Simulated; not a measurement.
# TiO₂ splits light in two

Anatase (TiO₂), tetragonal, space group I4₁/amd (No. 141); a = 3.784 Å and c = 9.515 Å. The program computed the response with PBEsol, from independent transitions between the bands, on a mesh of 10 × 10 × 10 k-points with the bands interpolated in between.

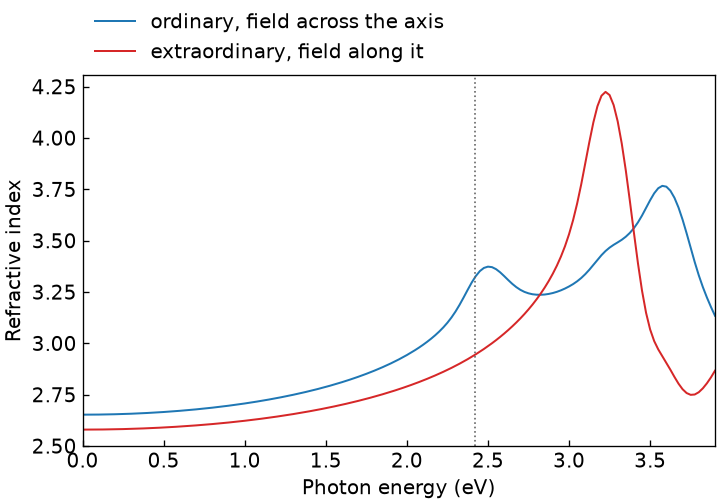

| photon energy (eV) | ordinary | extraordinary | difference |
| --- | --- | --- | --- |
| 0 | 2.653 | 2.580 | −0.073 |
| 1 | 2.707 | 2.623 | −0.084 |
| 2 | 2.943 | 2.790 | −0.153 |

In this calculation the crystal is optically negative below the gap: light polarised along the optic axis sees the lower index, and the difference far below the gap is −0.073. At 2.3 eV, just below the smallest vertical gap of 2.42 eV, it is −0.264. The dotted line marks that gap. The run leaves out local fields, which act differently on the two directions, so the difference may come out otherwise with them.

Excitons, which would raise the index near the gap, are left out. The smallest gap of all, 2.09 eV, is indirect; the weak absorption that sets in there needs phonons and is missing here. PBEsol as a rule gives too small a gap, and with it too large a refractive index.

Cost of the run (SCF, optical response and bands, PBEsol, TiO2, 6 atoms, k-mesh 8×8×8, cutoff 420 eV, dense mesh 10×10×10): 42 s of wall time on 4 threads of Arm Neoverse V1, shared host.
